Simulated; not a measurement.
# V_Rh in MgRh2O4 (Fd-3m), charge 0, part 3 of 3

How does the lattice of MgRh2O4 (Fd-3m) respond to V_Rh at charge 0, and which states lie at the filling edge? The model is a cell of 56 host atoms with 1 Rh taken out.

Plane-wave PAW DFT, PBEsol; relaxation and single points of a defect supercell.

So far: The structure; Relaxation, PBEsol; Geometry.

### 4. Levels and charges at this geometry

Level of this step: plane-wave PAW DFT, PBEsol; single point of a neutral defect supercell on the structure relaxed with PBEsol.

This run also reports how far each state near the gap is spread, and the spin density at the nuclei.

File q0_M3.point/input.yaml:

```yaml
crystal:
  checkpoint: "../q0_M3.relax_smeared.run"
  host: checkpoint
basis:
  ecutwfc: 420
  xc_grid: 2
hamiltonian:
  xc: pbesol
kpoints:
  mp_grid: { grid: [1, 1, 1] }
magnetization:
  spin_polarized: true
  initial_magnetization: 3
  spin_locking: { lock_magnetization: hard }
scf:
  occupations: { method: fermi_dirac, width: 0.01 }
  max_iter: 60
output:
  forces: true
  eigenvalues: true
  charged_corrections:
    epsilon: 7.23
    static_epsilon: 10.77
    defect_position: [0.375, 0.125, 0.375]
  eigenstates: { localisation: true }
  populations: true
  efg: {}
checkpoint:
  read: "../q0_M3.relax_smeared.run"
  write: "../q0_M3.point.run"
  compress: false
  write_wavefunctions: false
  write_every: 100000
```

The run is started by

```console
> dft run input.yaml --threads 4 --pin off --max-ram 6594MiB --backend cpu --events-out ev --progress --plain --runs-dir out
```

Numbers of over 12 decimals in the logs are rounded to 6 here.

The log of the run:

```text
[...]
crystal.checkpoint: the structure is that of <dir>, a `relax` run, at its step 17: its result, under pbesol at a charge of 0 e; 55 atoms read, 0 with a starting moment; crystal.structure_sha256 for this input is
Rh: output.efg is read without spin–orbit coupling, which moves field gradients at and beside such atoms by some per cent and up to a factor of two; PAW files take it under magnetization.noncollinear and magnetization.spin_orbit
[...]
Crystal: 55 atoms, lattice volume = 619.914 Å³
Basis set: ecut = 420 eV, 12149 PW (Γ), exchange–correlation on 120×120×120 points (8 copies of the dense FFT grid, shifted against one another)
Bands: 320, of which v1, the nominal top of the filled ones, is band 264 counted from 1 (263 counted from 0)
Symmetry: 1 space group operations
[...]
k-points: 1
[...]
Stability of the state it starts from, as read at its close in the collinear treatment: not read negative (Ritz values of 1 − χ₀K, real part plus size of imaginary part, from 0.81 to 0.86, by its mixing steps under no symmetry); [...]
[...]
SCF iter   1: F=—  HF=-128312.973423 eV  |F-HF|=—  |Δ(HF+E_count)|=         —  Δρ=7.79e-7 (↑2.85e-7 ↓7.79e-7)  dr2=9.74e-9  dr2_m=6.37e-10  M=3.000 μB ∫|m|=3.204 μB  β_m=0.30  ethr=5.82e-12  ⟨swp⟩=3.0  Hψ=1594  notcnv=0
[...]
spin=Collinear: Kerker preconditioning applied to the charge; magnetization (m = ρ↑ − ρ↓) channel mixes plain (no charge-response kernel on spin).
SCF iter   2: F=-128312.973423 eV  HF=-128312.973423 eV  |F-HF|=9.90e-10  |Δ(HF+E_count)|=  8.29e-10  Δρ=2.29e-7 (↑1.17e-7 ↓2.29e-7)  dr2=1.31e-9  dr2_m=5.77e-11  M=3.000 μB ∫|m|=3.204 μB  ethr=1.85e-12  ⟨swp⟩=2.0  Hψ=1168  notcnv=0
SCF 1 converged in 2 iterations: F = -128312.973423 eV  dr2 = 1.31e-9
[...]
SCF converged after 2 iterations
[...]
Magnetization: 3.0000 μB (265.0000 up, 262.0000 down)
Absolute magnetization: 3.1217 μB (∫|ρ↑−ρ↓|, with the PAW one-centre terms)
[...]
Per-site moments (μB) at R_I (Å): [(4.417353685163981e-5, 0.806943), (4.4278852716796105e-5, 0.806717), (4.357245446608349e-5, 0.806088), [... 52 left out ...]
Free energy (F): -128312.973423 eV
[...]
Internal energy: -128312.959187 eV  (E = F + TS)
E sigma→0 (E₀):  -128312.966305 eV
Entropy (-TS):   -0.014236 eV (-0.259 meV/atom)
Fermi energy:    11.620574 (↑ 12.116046, ↓ 11.433814) eV
[...]
--- Forces (eV/Å), atoms counted from 1 ---
  atom   1  Mg    -0.00249168     0.00141222    -0.00032682
  atom   2  Mg    -0.00250801     0.00038058    -0.00084776
  [... 7 atoms left out ...]
  atom  10  Rh    -0.00464151     0.00316524    -0.00347774
  [... 5 atoms left out ...]
  atom  16  Rh    -0.00430632     0.00305747     0.00968281
  [... 2 atoms left out ...]
  atom  19  Rh     0.00414333    -0.00285334    -0.00281921
  [... 2 atoms left out ...]
  atom  22  Rh     0.00066865     0.00278944     0.00000847
  [... 5 atoms left out ...]
  atom  28  O      0.00257101     0.00127580    -0.00205929
  [... 3 atoms left out ...]
  atom  32  O      0.00363740    -0.00164206     0.00111386
  [... 3 atoms left out ...]
  atom  36  O      0.00372839    -0.00106441     0.00127278
  [... 4 atoms left out ...]
  atom  41  O     -0.00142617    -0.00110690     0.00151635
  [... 2 atoms left out ...]
  atom  44  O     -0.00085738     0.00017952     0.00193387
  [... 9 atoms left out ...]
  atom  54  O     -0.00218250    -0.00235424     0.00313428
  [... 1 atom left out ...]
  max |Σ_I F_I| component: 4.18e-6 eV/Å
--- PAW observables at the nuclei: V_zz in 10²¹ V/m², potentials from the cell's mean, atoms counted from 1 ---
  [... 18 lines on atoms farther from the defect left out ...]
  atom  10  Rh V_zz =    -4.786750   η = 0.1252   by run symmetry: allowed
            electrostatic potential = -7017.146049 V   contact ρ = 788662.468116 e/Å³   contact ρ_s (e/Å³): all electrons -0.512707, valence -0.057625
  [... 10 lines on atoms farther from the defect left out ...]
  atom  16  Rh V_zz =    -4.281656   η = 0.0221   by run symmetry: allowed
[...]
atom  19  Rh V_zz =    -4.616739   η = 0.1048   by run symmetry: allowed
[...]
atom  22  Rh V_zz =    -4.662967   η = 0.1265   by run symmetry: allowed
[...]
atom  28  O  V_zz =    -7.632229   η = 0.6033   by run symmetry: allowed
[...]
atom  32  O  V_zz =    -7.566390   η = 0.6093   by run symmetry: allowed
[...]
atom  36  O  V_zz =    -7.538702   η = 0.6118   by run symmetry: allowed
[...]
atom  41  O  V_zz =    -7.134142   η = 0.6807   by run symmetry: allowed
[...]
atom  44  O  V_zz =    -7.092494   η = 0.6828   by run symmetry: allowed
[...]
atom  54  O  V_zz =    -7.249030   η = 0.6740   by run symmetry: allowed
[...]
--- Band table (eV) ---
[...]
--- Löwdin populations: 55 sites ---
  site symbol       q [e]    m [muB]
     0     Mg      8.4029    -0.0017
     1     Mg      8.4028    -0.0017
  [... 7 atoms left out ...]
     9     Rh     15.8967     0.2277
  [... 5 atoms left out ...]
    15     Rh     15.9065     0.2150
  [... 2 atoms left out ...]
    18     Rh     15.8960     0.2291
  [... 2 atoms left out ...]
    21     Rh     15.8962     0.2287
  [... 5 atoms left out ...]
    27      O      6.8113     0.1322
  [... 3 atoms left out ...]
    31      O      6.8099     0.1346
  [... 3 atoms left out ...]
    35      O      6.8093     0.1356
  [... 4 atoms left out ...]
    40      O      6.8031     0.1528
  [... 2 atoms left out ...]
    43      O      6.8025     0.1540
  [... 9 atoms left out ...]
    53      O      6.8047     0.1494
  [... 1 atom left out ...]
  spilling = 0.004512 (of n_electrons = 527.000000)
```

Wall time 13 s (4 threads of Arm Neoverse V2, shared host); peak memory 1.3 GiB.

States next to the filling edge at the first k-point, on the run's own zero (eigenstates.tsv). The participation number counts the atoms that a state is spread over, of 55; bands count from 0.

```tsv
spin	band	energy (eV)	occupation	participation	largest share on	share
down	257	11.347	1.00	17.8	Rh17	0.13
down	258	11.371	1.00	26.1	Rh20	0.09
down	259	11.371	1.00	23.0	Rh16	0.11
down	260	11.372	1.00	22.1	Rh13	0.09
down	261	11.432	0.55	22.2	Rh13	0.11
down	262	11.435	0.46	22.8	Rh15	0.09
down	263	11.793	0.00	14.0	Rh10	0.10
down	264	12.165	0.00	17.6	Rh9	0.08
down	265	12.483	0.00	28.0	Rh15	0.06
down	266	12.517	0.00	29.2	Rh9	0.06
down	267	12.696	0.00	31.8	Rh9	0.06
up	259	11.301	1.00	17.3	Rh17	0.14
up	260	11.326	1.00	17.6	Rh11	0.12
up	261	11.330	1.00	17.8	Rh13	0.12
up	262	11.330	1.00	16.6	Rh18	0.14
up	263	11.428	1.00	14.4	Rh10	0.11
up	264	11.806	1.00	16.3	Rh9	0.09
up	265	12.427	0.00	28.3	Rh10	0.05
up	266	12.469	0.00	28.2	Rh9	0.06
up	267	12.641	0.00	31.4	Rh9	0.06
up	268	12.642	0.00	31.4	Rh19	0.06
up	269	12.700	0.00	26.1	Rh16	0.08
```

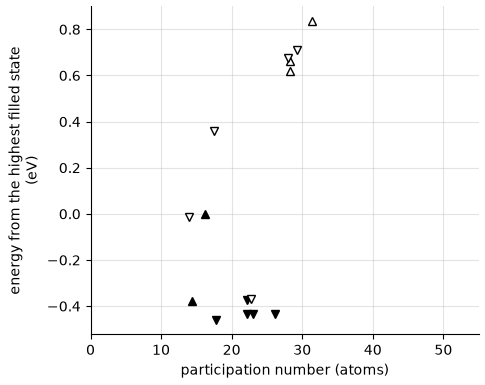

States next to the filling edge at the first k-point: energy against spread. Filled marks are occupied, open marks empty; triangles up and down are the spins.

Valence electrons by atom (Löwdin), nearest atoms first, with the excess over far atoms of the same element, which can also hold differences between inequivalent host sites (the log counts sites from 0):

```tsv
atom	distance from the centre (Å)	electrons	excess
O32	2.28	6.810	-0.005
O44	2.28	6.802	-0.012
O54	2.28	6.805	-0.010
O28	2.28	6.811	-0.004
O36	2.29	6.809	-0.006
O41	2.29	6.803	-0.012
Rh22	2.98	15.896	-0.109
Rh10	2.99	15.897	-0.108
```

The largest moments in the atoms' spheres: Rh19 0.20, Rh22 0.20, Rh10 0.20, Rh16 0.19, Rh20 0.19, Rh9 0.18 μB.

Isotropic hyperfine couplings from the contact spin densities (Fermi contact term with core polarisation, no dipolar part), the largest:

```tsv
atom	isotope	distance from the centre (Å)	contact spin density (e/Å³)	A (MHz)
Rh19	103Rh	2.99	-0.523	3.7
Rh22	103Rh	2.98	-0.520	3.6
Rh10	103Rh	2.99	-0.513	3.6
Rh9	103Rh	3.01	-0.372	2.6
Rh20	103Rh	3.02	-0.369	2.6
Rh16	103Rh	3.01	-0.367	2.6
O44	17O	2.28	0.0650	-1.9
O41	17O	2.29	0.0645	-1.9
O54	17O	2.28	0.0633	-1.9
O27	17O	3.55	0.0542	-1.6
```

From the caveats of place-levels on the PBEsol run of this state at the zone centre alone, each cut to its opening words:

- charge 0 (3 μB): its only k-point is the zone centre, where a defect's energies can be off by tenths of an eV or more
- charge 0 (3 μB): its alignment with the host at atomic sites is doubtful: the mean over the far sites moves by +0.0929 eV from their farther parts to their nearer, more than [...]
- charge 0 (3 μB): its displacements don't fall off away from the defect: farther atoms stand 0.015 Å off the host's places
- charge 0 (3 μB): its moments are held at its close (magnetization.spin_locking), by a field of 0.186 eV a Bohr magneton, and its energy and levels are of the state that this [...]
- charge 0 (3 μB): flagged: stability check not made

### 5. Outcome

```yaml
charge: 0
total_moment: 3.00 μB, locked in the input
energy_over_the_lowest_state_of_this_charge_uncorrected: 0.39 eV
energy_gained_in_the_first_finished_relaxation_of_this_state_as_set_up: 2.66 eV, from the randomly displaced start
largest_displacement_from_the_ideal_sites: 0.27 Å
atoms_nearest_to_the_centre: O 2.28, O 2.28, O 2.28, O 2.28, O 2.29, O 2.29 Å
states_at_the_filling_edge: filled in part
largest_moment_in_an_atom_s_sphere: 0.20 μB on Rh19; 5 others come within a tenth of that
```

In words: At charge 0 the cell relaxes by 2.66 eV from its start (a figure that depends in part on that start) in its first finished relaxation; after the last one (PBEsol) atoms stand up to 0.27 Å from the ideal sites. place-levels (PBEsol) holds charge 0 at 1 μB (lowest) and 3 μB (0.39 eV over the lowest), and puts (+1/0) at 0.00 eV (with band filling) and (0/−1) at 0.28 eV above the valence top, with a gap of 1.05 eV. Another run of this charge, with another spin or start, lies 0.39 eV lower under PBEsol at the zone centre alone, so this is not the ground state. The energy fell by 2.656 eV from the randomly displaced start; against the sites as typed, O54 ends farthest off, by 0.27 Å, once the mean shift is taken out. Under PBEsol at the zone centre alone, some levels at the filling edge are filled in part, under a smearing of 0.01 eV. Fixed occupations did not converge here, and a width of 0.01 eV did. Limits: sampling at the zone centre alone can move energies of charged and open-shell states by tenths of an eV or more in cells of this size; the images are only 8.5 Å apart; PBEsol makes the gap too small and tends to spread out bound carriers; spin–orbit coupling, which can matter with heavy atoms, is left out.

[Logs are printed without paths, hosts, clocks, repeated set-up lines and the standing remarks that a program may print on its own settings, such as how far it seeks lower states.]

[Hosts, paths, dates, database ids (printed as entryN), source tags and the programs' standing remarks are cut or masked in the printed files.]

[A defect's name tells the site on which it was built; relaxed atoms can leave that site.]

[For some hosts the program warned that the k-mesh of the response run may be too coarse for force constants and the static dielectric constant; such warnings are not shown here.]
